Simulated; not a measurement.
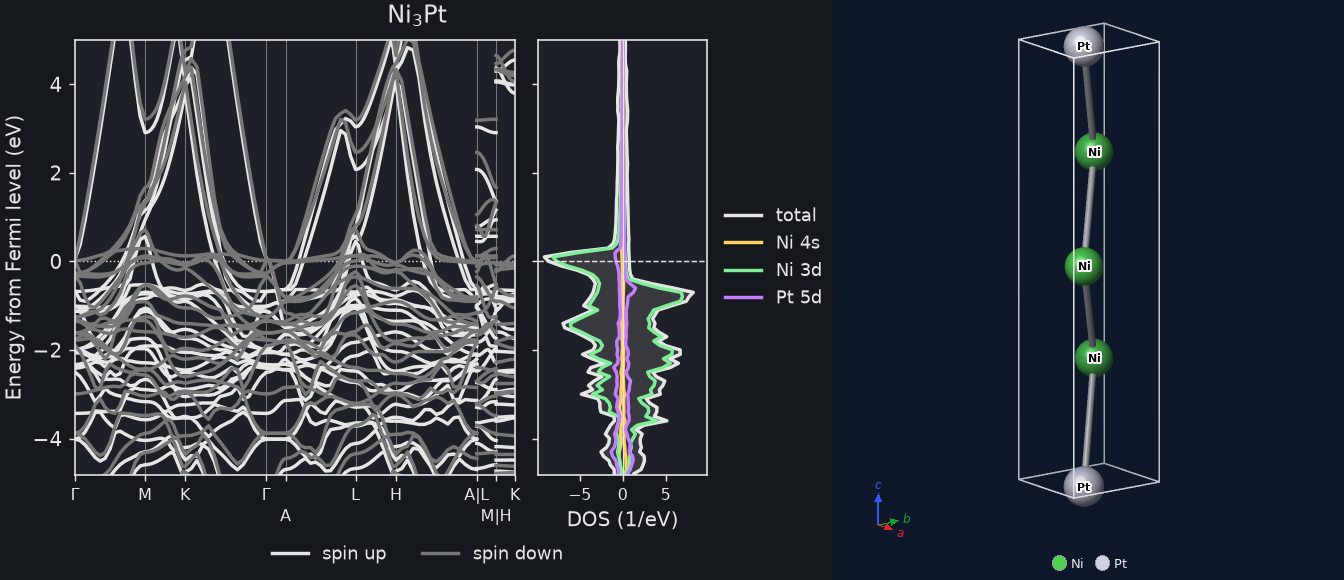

Band structure and density of states, beside the structure. Energies are counted from the Fermi level. The partial curves are projected on Löwdin-orthogonalised atomic shells; they sum to less than the total at higher energies, where shells without a projector contribute. Spin-down states are drawn negative.

Input of the run:

```
crystal:
  lattice:
    - [2.6383412564, 0.0, 0.0]
    - [-1.3191706282, 2.2848705518, 0.0]
    - [0.0, 0.0, 8.2748289444]
  atoms:
    - { symbol: Ni, position: [0.3333333333, 0.6666666667, 0.7344558852], spin: 0.84 }
    - { symbol: Ni, position: [0.3333333333, 0.6666666667, 0.2655441148], spin: 0.84 }
    - { symbol: Ni, position: [0.6666666667, 0.3333333333, 0.5], spin: 0.84 }
    - { symbol: Pt, position: [0.6666666667, 0.3333333333, 0.0], spin: 0.22 }
basis:
  ecutwfc: 420
kpoints:
  mp_grid: { grid: [18, 18, 6] }
  band_path:
    path:
      - [[0.0, 0.0, 0.0], [0.5, 0.0, 0.0], [0.33333333, 0.33333333, 0.0], [0.0, 0.0, 0.0], [0.0, 0.0, 0.5], [0.5, 0.0, 0.5], [0.33333333, 0.33333333, 0.5], [0.0, 0.0, 0.5]]
      - [[0.5, 0.0, 0.5], [0.5, 0.0, 0.0]]
      - [[0.33333333, 0.33333333, 0.5], [0.33333333, 0.33333333, 0.0]]
    npoints: 14
hamiltonian:
  xc: pbe
scf:
  occupations: { method: gaussian, width: 0.1 }
  n_extra_bands: 10
output:
  forces: true
  stress: true
  eigenvalues: true
  populations: true
  dos: { projected: true, de: 0.02, nscf_kmesh: { grid: [22, 22, 8] } }
  bader: true
  write_density: true
  write_potential: true
  elf: true
  volumetric_format: npy
magnetization:
  spin_polarized: true
checkpoint:
  read: start.run
  write: ck
  compress: false
  write_wavefunctions: false
  write_every: 100000
```

Command:
```bash
dft run input.yaml --threads 4 --pin off --max-ram 8192MiB --backend cpu --events-out ev --progress --plain --runs-dir out
```

Is there a gap at the Fermi level?

Answer. A metal: bands cross the Fermi level along this path.

Where is the centre of the Ni 3d band?

Answer. Over the range shown, the centre of the Ni 3d weight lies 1.6 eV below the Fermi level, and about 90 % of the shell is filled. The centres of the two spins are 0.8 eV apart (the exchange splitting).

Is the cell magnetic? Give the net moment.

Answer. The two spin channels differ: the cell has a net moment of 2.4 μB, with spin up in the majority.

What is the density of states at the Fermi level?

Answer. The density of states at the Fermi level isn't well fixed here: it changes fast, and within 0.3 eV it runs from 2.4 to 9.9 per eV and cell.

The structure is an invented one, so it need not be a known or stable phase. Spin-orbit coupling is left out, which matters for Pt.

Time and hardware: the calculation behind this (4 atoms in its input, 2 SCF iterations) took 58 s of wall time on 4 threads of Arm Neoverse V1, with a peak memory of 0.77 GiB. The host was shared, and the program was a development build.
